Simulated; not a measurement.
Geometry relaxation, with input and output: Th$_{2}$N$_{2}$O

- system: Th$_{2}$N$_{2}$O (P-3m1, 5 atoms in the cell)
- method: DFT PBE, scalar-relativistic, plane waves, PAW, no spin polarisation

The structure derives from a Materials Project entry. It belongs to a series of runs on one base structure; here: volume 16.146 Å³/atom.

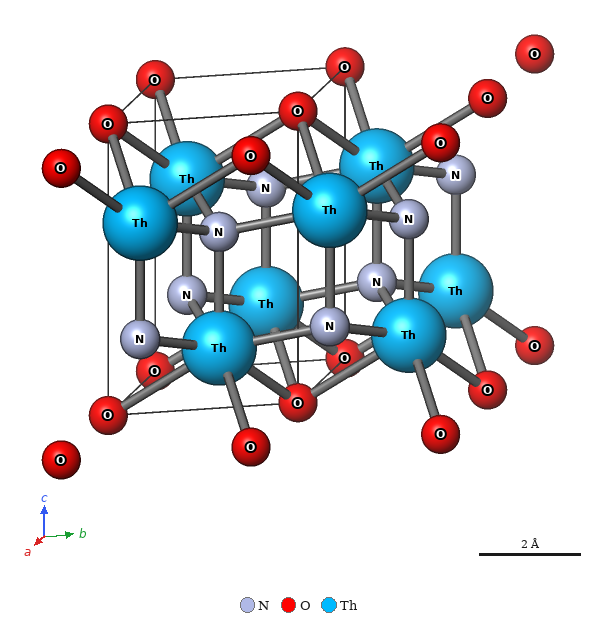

Figure 1. The structure as given in the input (ball-and-stick view of the cell of the calculation, repeated 2 × 2 × 1, seen slightly off an axis). Near neighbours in the crystal (not all of them lie inside the picture): N has 4 Th at 2.35 to 2.38 Å; O has 6 Th at 2.74 Å; Th has 4 N at 2.35 to 2.38 Å and 3 O at 2.74 Å.

The input
```yaml
crystal:
  lattice:
    - [3.9460595236, 0.0, 0.0]
    - [-1.9730297618, 3.4173877923, 0.0]
    - [0.0, 0.0, 5.9864149937]
  atoms:
    - { symbol: "N", position: [0.3333333333, 0.6666666667, 0.6510798183] }
    - { symbol: "N", position: [0.6666666667, 0.3333333333, 0.3489201817] }
    - { symbol: O, position: [0.0, 0.0, 0.0] }
    - { symbol: Th, position: [0.3333333333, 0.6666666667, 0.2533897666] }
    - { symbol: Th, position: [0.6666666667, 0.3333333333, 0.7466102334] }
basis:
  ecutwfc: 420
  ecutrho_ratio: 4
kpoints:
  mp_grid: { grid: [6, 6, 4] }
hamiltonian:
  xc: pbe
scf:
  occupations: { method: gaussian, width: 0.05 }
output:
  forces: true
  stress: true
  eigenvalues: true
relax:
  f_tol: 0.01
  max_steps: 40
  cell: { stress_tol: 0.1, fix: [volume] }
```

Command:
```bash
dft run input.yaml --threads 8 --pin off --max-ram 12288MiB --backend cpu --events-out ev --progress --plain --runs-dir out
```

The program's output
```
Engine: dft, aarch64-unknown-linux-gnu
Pseudopotentials: kind: paw
Pseudopotential: N, paw, valence charge 5, recommended cutoff 420 eV (normal), N.paw
Pseudopotential: O, paw, valence charge 6, recommended cutoff 420 eV (normal), O.paw
Pseudopotential: Th, paw, valence charge 12, recommended cutoff 420 eV (normal), Th.paw
Functional definition: PBE
  parameter kappa = 0.804
  parameter beta = 0.06672455060314922
  exchange = pbe_x(kappa = kappa, mu = beta*pi^2/3)
  correlation = pbe_c(beta = beta)
Crystal: 5 atoms, lattice volume = 80.728 Å³
Basis set: ecut = 420 eV, 1569 PW (Γ), exchange–correlation on 54×54×90 points (8 copies of the dense FFT grid, shifted against one another)
Bands: 25, of which v1, the nominal top of the filled ones, is band 20 counted from 1 (19 counted from 0)
Symmetry: 12 space group operations
Space group: P-3m1 (ITA 164), of the structure as read, at distance tolerance 4.3e-5 Å
k-points: 24 of 144
Non-local potential: N, projectors of the file, l = 0: 2, l = 1: 2, l = 2: 1
Non-local potential: O, projectors of the file, l = 0: 2, l = 1: 2, l = 2: 1
Non-local potential: Th, projectors of the file, l = 0: 3, l = 1: 2, l = 2: 2, l = 3: 3
PAW form: soft (Blöchl's): semilocal exchange-correlation on the pseudo side does not see the compensation charge
PAW one-centre angular grid: N, 110 points (default); XC on 64 Gauss nodes
PAW one-centre angular grid: O, 110 points (default); XC on 64 Gauss nodes
PAW one-centre angular grid: Th, 590 points (default); XC on 64 Gauss nodes
Initial density: superposition of atomic densities (neutral atoms: chi_scale 0, normalization atom), corrected by the library's trained network
Initial wavefunctions: pseudopotential atomic-orbital guess
Functional: x = pbe(κ = 0.804, μ = 0.2195149727645171), c = pbe(β = 0.06672455060314922)
SCF iter   1: F=—  HF=-27811.576641 eV  |F-HF|=—  |Δ(HF+E_count)|=         —  Δρ=3.87e-3  dr2=1.33e-2  ethr=1.77e-3  ⟨swp⟩=5.3  Hψ=2815  notcnv=0
preconditioner: auto → Resta (q_TF=auto, 2.427 Å⁻¹)  ε∞=5.2  [insulator: Δε(μ)=1.978 eV  Ē_g=12.029 eV  σ=0.050 eV  W_gap=1.00  n_scr=22 (ndim 8)  ℏωp=24.8 eV  f_vac=0.001  D(μ)=0.00/eV (n_scr^D=0)  ε∞_Penn≈5.2]
SCF iter   2: F=—  HF=-27811.578123 eV  |F-HF|=—  |Δ(HF+E_count)|=   1.48e-3  Δρ=2.24e-3  dr2=2.36e-3  ethr=3.33e-5  ⟨swp⟩=2.0  Hψ=1114  notcnv=0  defer=14
SCF iter   3: F=—  HF=-27811.578977 eV  |F-HF|=—  |Δ(HF+E_count)|=   8.54e-4  Δρ=1.08e-3  dr2=9.03e-4  ethr=5.89e-6  ⟨swp⟩=2.0  Hψ=975  notcnv=0  defer=14
SCF iter   4: F=—  HF=-27811.579334 eV  |F-HF|=—  |Δ(HF+E_count)|=   3.56e-4  Δρ=2.20e-4  dr2=4.28e-5  ethr=2.26e-6  ⟨swp⟩=2.8  Hψ=969  notcnv=0  defer=14
SCF iter   5: F=—  HF=-27811.579334 eV  |F-HF|=—  |Δ(HF+E_count)|=   1.08e-7  Δρ=1.54e-4  dr2=2.19e-5  ethr=1.07e-7  ⟨swp⟩=2.2  Hψ=892  notcnv=0  defer=14
SCF iter   6: F=—  HF=-27811.579331 eV  |F-HF|=—  |Δ(HF+E_count)|=   2.90e-6  Δρ=3.96e-5  dr2=1.12e-6  ethr=5.46e-8  ⟨swp⟩=2.0  Hψ=840  notcnv=0  defer=14
SCF iter   7: F=-27811.579332 eV  HF=-27811.579332 eV  |F-HF|=6.21e-8  |Δ(HF+E_count)|=   9.93e-7  Δρ=7.78e-6  dr2=4.84e-8  ethr=2.50e-10  ⟨swp⟩=9.9  Hψ=3280  notcnv=0
SCF 1 converged in 7 iterations: F = -27811.579332 eV  dr2 = 4.84e-8
  greatest PAW one-centre occupation: 0.979 electrons in one spin orbital (limit 2), on the Th atom at site 4 (counted from 0), in its partial waves of l = 0
relax step   1: F+E_penalty+E_count = -27811.57933180 eV  Δ(F+E_penalty+E_count) = +0.000e0 eV  max|allowed force component| = 5.208e-2 eV/Å  Δτ_max = 0.0000 Å  P = +0.562 GPa  Ω = 80.728 Å³  fix = [volume]  reactions: volume +0.562 GPa  (7 SCF iters, dr2 threshold 1.00e-7 eV, accepted)
Basis set: ecut = 420 eV, 1567 PW (Γ), exchange–correlation on 54×54×90 points (8 copies of the dense FFT grid, shifted against one another)
Initial density: handed on by an earlier stage of this run
Initial wavefunctions: those handed on with the density
iter 1 solved again at ethr=1.04e-5 eV; its pass at ethr=3.10e-3 eV (dr2=4.14e-3 eV) is discarded
SCF iter   1: F=—  HF=-27811.578682 eV  |F-HF|=—  |Δ(HF+E_count)|=         —  Δρ=1.72e-3  dr2=4.05e-3  ethr=1.04e-5  ⟨swp⟩=1.8  Hψ=3813  notcnv=0
preconditioner: auto → Resta (q_TF=auto, 2.427 Å⁻¹)  ε∞=5.3  [insulator: Δε(μ)=1.964 eV  Ē_g=12.004 eV  σ=0.050 eV  W_gap=1.00  n_scr=22 (ndim 8)  ℏωp=24.8 eV  f_vac=0.000  D(μ)=0.00/eV (n_scr^D=0)  ε∞_Penn≈5.3]
SCF iter   2: F=—  HF=-27811.577996 eV  |F-HF|=—  |Δ(HF+E_count)|=   6.87e-4  Δρ=7.07e-4  dr2=4.26e-4  ethr=1.01e-5  ⟨swp⟩=2.0  Hψ=853  notcnv=0
SCF iter   3: F=—  HF=-27811.577910 eV  |F-HF|=—  |Δ(HF+E_count)|=   8.61e-5  Δρ=3.08e-4  dr2=1.12e-4  ethr=1.06e-6  ⟨swp⟩=2.0  Hψ=816  notcnv=0
SCF iter   4: F=—  HF=-27811.577876 eV  |F-HF|=—  |Δ(HF+E_count)|=   3.33e-5  Δρ=8.46e-5  dr2=5.17e-6  ethr=2.80e-7  ⟨swp⟩=2.1  Hψ=933  notcnv=0
SCF iter   5: F=—  HF=-27811.577876 eV  |F-HF|=—  |Δ(HF+E_count)|=   1.87e-7  Δρ=4.24e-5  dr2=1.08e-6  ethr=1.29e-8  ⟨swp⟩=2.0  Hψ=956  notcnv=0
SCF iter   6: F=-27811.577876 eV  HF=-27811.577876 eV  |F-HF|=4.01e-8  |Δ(HF+E_count)|=   1.42e-7  Δρ=1.31e-5  dr2=1.21e-7  ethr=4.24e-10  ⟨swp⟩=6.2  Hψ=3086  notcnv=0
SCF 2 converged in 6 iterations: F = -27811.577876 eV  dr2 = 1.21e-7
relax step   2: F+E_penalty+E_count = -27811.57787638 eV  Δ(F+E_penalty+E_count) = +1.455e-3 eV  max|allowed force component| = 2.097e-1 eV/Å  Δτ_max = 0.0103 Å  P = -0.034 GPa  Ω = 80.728 Å³  energy of the carried Pulay correction = -3.390e-17 eV  fix = [volume]  (6 SCF iters, dr2 threshold 1.70e-7 eV, rejected (line search))
iter 1 solved again at ethr=5.16e-6 eV; its pass at ethr=3.10e-3 eV (dr2=2.06e-3 eV) is discarded
SCF iter   1: F=—  HF=-27811.579936 eV  |F-HF|=—  |Δ(HF+E_count)|=         —  Δρ=1.22e-3  dr2=1.99e-3  ethr=5.16e-6  ⟨swp⟩=1.5  Hψ=3653  notcnv=0
preconditioner: auto → Resta (q_TF=auto, 2.427 Å⁻¹)  ε∞=5.3  [insulator: Δε(μ)=1.990 eV  Ē_g=12.022 eV  σ=0.050 eV  W_gap=1.00  n_scr=22 (ndim 8)  ℏωp=24.8 eV  f_vac=0.000  D(μ)=0.00/eV (n_scr^D=0)  ε∞_Penn≈5.3]
SCF iter   2: F=—  HF=-27811.579598 eV  |F-HF|=—  |Δ(HF+E_count)|=   3.38e-4  Δρ=4.97e-4  dr2=2.02e-4  ethr=4.96e-6  ⟨swp⟩=2.0  Hψ=848  notcnv=0
SCF iter   3: F=—  HF=-27811.579557 eV  |F-HF|=—  |Δ(HF+E_count)|=   4.16e-5  Δρ=2.16e-4  dr2=5.21e-5  ethr=5.05e-7  ⟨swp⟩=2.0  Hψ=816  notcnv=0
SCF iter   4: F=—  HF=-27811.579530 eV  |F-HF|=—  |Δ(HF+E_count)|=   2.65e-5  Δρ=5.91e-5  dr2=2.48e-6  ethr=1.30e-7  ⟨swp⟩=2.0  Hψ=930  notcnv=0
SCF iter   5: F=—  HF=-27811.579534 eV  |F-HF|=—  |Δ(HF+E_count)|=   4.23e-6  Δρ=2.81e-5  dr2=4.66e-7  ethr=6.20e-9  ⟨swp⟩=2.0  Hψ=953  notcnv=0
SCF iter   6: F=—  HF=-27811.579534 eV  |F-HF|=—  |Δ(HF+E_count)|=   7.15e-8  Δρ=8.30e-6  dr2=5.26e-8  ethr=1.17e-9  ⟨swp⟩=2.6  Hψ=981  notcnv=0
SCF iter   7: F=—  HF=-27811.579534 eV  |F-HF|=—  |Δ(HF+E_count)|=   3.07e-8  Δρ=1.40e-6  dr2=2.01e-9  ethr=1.32e-10  ⟨swp⟩=2.7  Hψ=1051  notcnv=0
SCF iter   8: F=-27811.579534 eV  HF=-27811.579534 eV  |F-HF|=6.91e-11  |Δ(HF+E_count)|=   1.99e-9  Δρ=2.51e-7  dr2=9.49e-11  ethr=1.00e-12  ⟨swp⟩=4.8  Hψ=2922  notcnv=0
SCF 3 converged in 8 iterations: F = -27811.579534 eV  dr2 = 9.49e-11
relax step   3: F+E_penalty+E_count = -27811.57953442 eV  Δ(F+E_penalty+E_count) = -2.026e-4 eV  max|allowed force component| = 4.497e-3 eV/Å  Δτ_max = 0.0027 Å  P = +0.383 GPa  Ω = 80.728 Å³  energy of the carried Pulay correction = +6.780e-17 eV  fix = [volume]  reactions: volume +0.383 GPa  (8 SCF iters, accepted)
Basis set: ecut = 420 eV, 1567 PW (Γ), exchange–correlation on 54×54×80 points (8 copies of the dense FFT grid, shifted against one another)
Initial wavefunctions: pseudopotential atomic-orbital guess (no wavefunctions were taken with the density)
iter 1 solved again at ethr=4.74e-9 eV; its pass at ethr=3.10e-3 eV (dr2=1.90e-6 eV) is discarded
SCF iter   1: F=—  HF=-27811.579550 eV  |F-HF|=—  |Δ(HF+E_count)|=         —  Δρ=7.79e-6  dr2=5.90e-9  ethr=4.74e-9  ⟨swp⟩=5.1  Hψ=5266  notcnv=0
preconditioner: auto → Resta (q_TF=auto, 2.427 Å⁻¹)  ε∞=5.3  [insulator: Δε(μ)=1.983 eV  Ē_g=12.018 eV  σ=0.050 eV  W_gap=1.00  n_scr=22 (ndim 8)  ℏωp=24.8 eV  f_vac=0.000  D(μ)=0.00/eV (n_scr^D=0)  ε∞_Penn≈5.3]
SCF iter   2: F=—  HF=-27811.579504 eV  |F-HF|=—  |Δ(HF+E_count)|=   4.55e-5  Δρ=3.58e-6  dr2=1.57e-9  ethr=1.48e-11  ⟨swp⟩=3.2  Hψ=1324  notcnv=0
SCF iter   3: F=—  HF=-27811.579504 eV  |F-HF|=—  |Δ(HF+E_count)|=   5.91e-9  Δρ=1.63e-6  dr2=2.99e-10  ethr=3.91e-12  ⟨swp⟩=2.0  Hψ=864  notcnv=0
SCF iter   4: F=-27811.579504 eV  HF=-27811.579504 eV  |F-HF|=3.64e-12  |Δ(HF+E_count)|=   1.61e-9  Δρ=3.03e-7  dr2=5.33e-11  ethr=1.00e-12  ⟨swp⟩=8.4  Hψ=2591  notcnv=0
SCF 4 converged in 4 iterations: F = -27811.579504 eV  dr2 = 5.33e-11
relax step   4: F+E_penalty+E_count = -27811.57950426 eV  Δ(F+E_penalty+E_count) = +3.016e-5 eV  max|allowed force component| = 4.438e-3 eV/Å  Δτ_max = 0.0000 Å  P = +0.382 GPa  Ω = 80.728 Å³  fix = [volume]  reactions: volume +0.382 GPa  stress off target by 5.42e-2 GPa on what of the cell is left free  SCF on the basis re-selected at this cell (its energy is not comparable with the rows above)  (4 SCF iters)
```

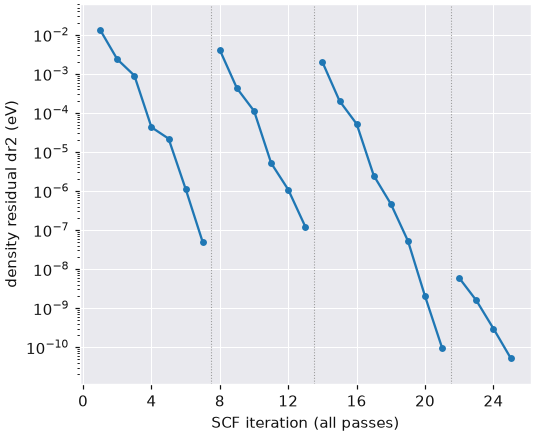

Figure 2. Convergence of the self-consistent field: density residual dr2 against the SCF iteration. The dotted lines part the SCF passes of the relaxation: geometry steps, rejected trials and re-solves on a re-selected basis. The passes take 7, 6, 8 and 4 iterations.

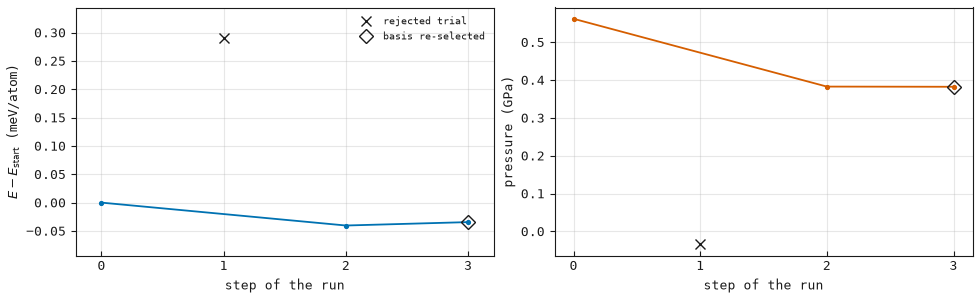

Figure 3. Progress of the relaxation, step by step (the first geometry is step 0 here and step 1 in the log). No atom moves by more than 0.005 Å relative to the cell. The space group stays P-3m1 (No. 164). The energy falls by next to nothing (0.0 meV per atom) in 2 geometry steps. The largest force component goes from 0.052 to 0.0044 eV/Å. The pressure goes from 0.56 to 0.38 GPa. The line search rejected the trial step at point 1 (counted from 0) and went back. A last SCF at the same geometry on a re-selected plane-wave basis shifts the energy by +0.0 meV per atom.

```
basis re-selected at this cell: Δ(F+E_penalty+E_count) = +3.016e-5 eV, ΔP = -0.000 GPa vs the last step (what re-selecting the basis moved, of the pressure what is left beyond the Pulay correction that the steps carried, after the strain that the cell walked since its last selection, with what the two solves' SCF thresholds leave and, on support functions, any second-order correction that the steps lacked; it is no measure of the basis error at this ecutwfc). The dense FFT grid was sized anew with the basis: this SCF ran on 27×27×40 points, the steps before it on 27×27×45, so part of this shift can come from that change (see relax.cell in the input reference). This SCF's stress stands 5.42e-2 GPa from its target on what of the cell is left free (relax.cell.stress_tol is 1.00e-1 GPa) and its largest allowed force component is 4.44e-3 eV/Å (relax.f_tol is 1.00e-2 eV/Å): within both
SCF converged after 4 iterations
Free energy (F): -27811.579504 eV
Harris-Foulkes:  -27811.579504 eV  (|F-HF|=3.64e-12)
Internal energy: -27811.579504 eV  (E = F + TS)
E sigma→0 (E₀):  -27811.579504 eV
Fermi energy:    14.729814 eV
--- Per-component energies (eV) ---
  E_band       = 79.674801
  E_kinetic    = 892.884074
  E_local      = -1271.695840  (includes V_loc(G=0)·N_el)
  E_nonlocal   = 457.664397
  E_hartree    = 386.818201
  E_xc         = -975.303534
  E_vxc        = -606.516021  (∫ρ·V_xc dr)
  E_paw        = -24509.423777  (= ΣΔE_a)
  E_vpaw       = -166.300650  (= ΣTr[D̂ρ^β])
  E_aug_tail   = 0.002564  (compensation charges beyond the density's cutoff)
  E_ewald      = -2792.525589
  E_smearing   = -0.000000  (= −TS)
  E_closure    = -0.000000  (closes the sum)
  Σ components = -27811.579504   (vs F -27811.579504, Δ=0.00e0)
--- Forces (eV/Å), atoms counted from 1 ---
  atom   1  N     -0.00000000    -0.00000000     0.00032912
  atom   2  N      0.00000000     0.00000000    -0.00032912
  atom   3  O     -0.00000000     0.00000000     0.00000000
  atom   4  Th     0.00000000     0.00000000     0.00443835
  atom   5  Th     0.00000000    -0.00000000    -0.00443835
  max |Σ_I F_I| component: 7.40e-17 eV/Å
--- Stress (GPa, compression-positive) ---
        0.409297       0.000000       0.000000
        0.000000       0.409297       0.000000
        0.000000       0.000000       0.327961
  P = ⅓ Tr σ = 0.3822 GPa (3.822 kbar)
--- Band table (eV; the first three rows and the last of 24) ---
  k-point 0: bands = ["-24.2035", "-24.0467", "-4.6886", "-2.6524", "-2.1000", "-2.1000", "-1.7794", "-1.7794", "-1.6172", "0.9818", "2.1145", "9.7815", "9.7815", "10.1502", "10.8625", "10.8625", "11.4056", "11.8905", "11.8905", "12.8301", "15.7466", "16.2327", "16.2327", "17.2651", "17.7253"]
  k-point 1: bands = ["-24.1817", "-24.0693", "-4.5152", "-3.0612", "-2.0623", "-2.0623", "-1.8190", "-1.8190", "-1.4457", "1.0306", "2.2228", "9.6416", "9.6416", "10.0734", "10.9726", "10.9726", "11.3406", "11.9710", "11.9710", "12.4345", "15.9774", "16.3652", "16.3652", "17.2978", "17.5125"]
  k-point 2: bands = ["-24.1392", "-24.1126", "-4.2274", "-3.5209", "-2.0040", "-2.0040", "-1.8790", "-1.8790", "-1.3359", "1.0819", "2.3259", "9.5311", "9.5311", "10.0836", "11.0323", "11.0323", "11.2839", "11.9223", "12.0791", "12.0791", "16.3847", "16.5012", "16.5012", "16.9431", "17.7171"]
  k-point 23: bands = ["-24.0547", "-24.0547", "-4.3431", "-4.1299", "-4.1299", "-2.7611", "-1.9759", "-1.9759", "-1.4146", "3.2815", "3.2815", "9.6929", "9.6929", "10.6109", "11.6380", "11.6380", "12.0881", "12.1829", "12.1829", "13.5409", "16.1078", "16.9962", "17.0860", "17.0860", "17.4272"]
--- Relaxed structure (3 steps of the walk, 2 accepted, 1 SCFs on fresh bases) ---
  F+E_penalty+E_count = -27811.57950426 eV   max|allowed force component| = 4.438e-3 eV/Å   (the final SCF, on the basis selected at the relaxed cell)
  cell:  # Å, volume = 80.7281 Å³
    - [3.94852647640234, 0.0, -1.172297809164001e-34]
    - [-1.97426323820117, 3.419524236079883, 5.861489045820005e-35]
    - [-1.7784478768939835e-34, 0.0, 5.978936968745755]
  atoms:
    - { symbol: N, position: [0.33333333333333326, 0.6666666666666665, 0.6513233366990375] }
    - { symbol: N, position: [0.6666666666666666, 0.33333333333333326, 0.3486766633009623] }
    - { symbol: O, position: [-3.2627954685599495e-36, -2.4421274180539344e-35, 6.434446986835036e-86] }
    - { symbol: Th, position: [0.33333333333333326, 0.6666666666666665, 0.2529305941582625] }
    - { symbol: Th, position: [0.6666666666666666, 0.33333333333333326, 0.7470694058417373] }
```

Trajectory as extended XYZ (Å, eV, eV/Å), 4 frames, from step=1 to step=4
```
5
Lattice="3.9461 0.0000 0.0000 -1.9730 3.4174 0.0000 0.0000 0.0000 5.9864" Properties=species:S:1:pos:R:3:forces:R:3 step=1 energy=-27811.57933 pressure_GPa=0.56
N     0.0000    2.2783    3.8976    0.0000   0.0000  -0.0067
N     1.9730    1.1391    2.0888    0.0000   0.0000   0.0067
O     0.0000    0.0000    0.0000    0.0000   0.0000   0.0000
Th    0.0000    2.2783    1.5169    0.0000   0.0000  -0.0521
Th    1.9730    1.1391    4.4695    0.0000   0.0000   0.0521
5
Lattice="3.9510 0.0000 0.0000 -1.9755 3.4216 0.0000 0.0000 0.0000 5.9715" Properties=species:S:1:pos:R:3:forces:R:3 step=2 energy=-27811.57788 pressure_GPa=-0.03 accepted=F
N     0.0000    2.2811    3.8883    0.0000   0.0000   0.0647
N     1.9755    1.1405    2.0832    0.0000   0.0000  -0.0647
O     0.0000    0.0000    0.0000    0.0000   0.0000   0.0000
Th    0.0000    2.2811    1.5028    0.0000   0.0000   0.2097
Th    1.9755    1.1405    4.4687    0.0000   0.0000  -0.2097
5
Lattice="3.9485 0.0000 0.0000 -1.9743 3.4195 0.0000 0.0000 0.0000 5.9789" Properties=species:S:1:pos:R:3:forces:R:3 step=3 energy=-27811.57953 pressure_GPa=0.38
N     0.0000    2.2797    3.8942    0.0000   0.0000   0.0003
N     1.9743    1.1398    2.0847    0.0000   0.0000  -0.0003
O     0.0000    0.0000    0.0000    0.0000   0.0000   0.0000
Th    0.0000    2.2797    1.5123    0.0000   0.0000   0.0045
Th    1.9743    1.1398    4.4667    0.0000   0.0000  -0.0045
5
Lattice="3.9485 0.0000 0.0000 -1.9743 3.4195 0.0000 0.0000 0.0000 5.9789" Properties=species:S:1:pos:R:3:forces:R:3 step=4 energy=-27811.57950 pressure_GPa=0.38
N     0.0000    2.2797    3.8942    0.0000   0.0000   0.0003
N     1.9743    1.1398    2.0847    0.0000   0.0000  -0.0003
O     0.0000    0.0000    0.0000    0.0000   0.0000   0.0000
Th    0.0000    2.2797    1.5123    0.0000   0.0000   0.0044
Th    1.9743    1.1398    4.4667    0.0000   0.0000  -0.0044
```

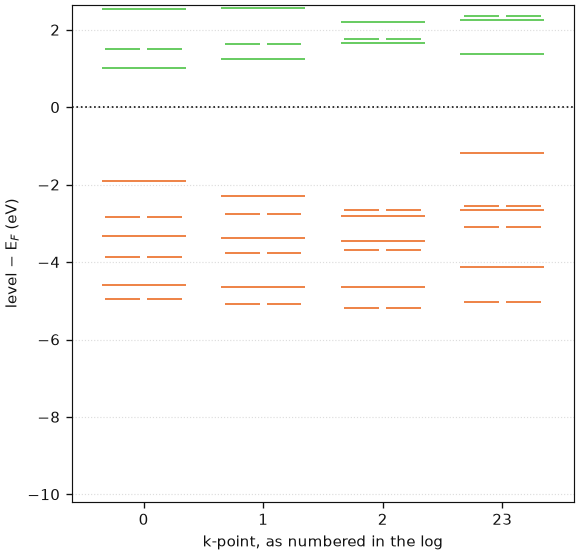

Figure 4. Kohn–Sham levels near the Fermi level (dotted) at the few k-points that the log prints; levels within 0.02 eV of each other stand side by side. Among these points the highest filled and lowest empty levels are 2.21 eV apart; the gap on the full mesh, 1.98 eV, has an edge at a point that isn't printed.

Summary

- outcome: converged
- space group (tolerance 0.01 Å): P-3m1 (164)
- electrons treated: 40
- free energy: −27811.5795 eV
- Fermi energy: 14.730 eV
- gap on the k-point mesh: 1.98 eV
- pressure: 0.38 GPa
- final volume: 80.73 Å³
- largest force (length of the vector) at the end: 0.004 eV/Å
- final cell: a = 3.949 Å, b = 3.949 Å, c = 5.979 Å, α = 90.00°, β = 90.00°, γ = 120.00°
- hardware: 8 threads of Arm Neoverse V1, 24 GiB of memory available, shared host
- wall time: 2.9 s (CPU time 18 s)
- peak memory: 0.5 GiB

Spin–orbit coupling is left out, which matters for Th.
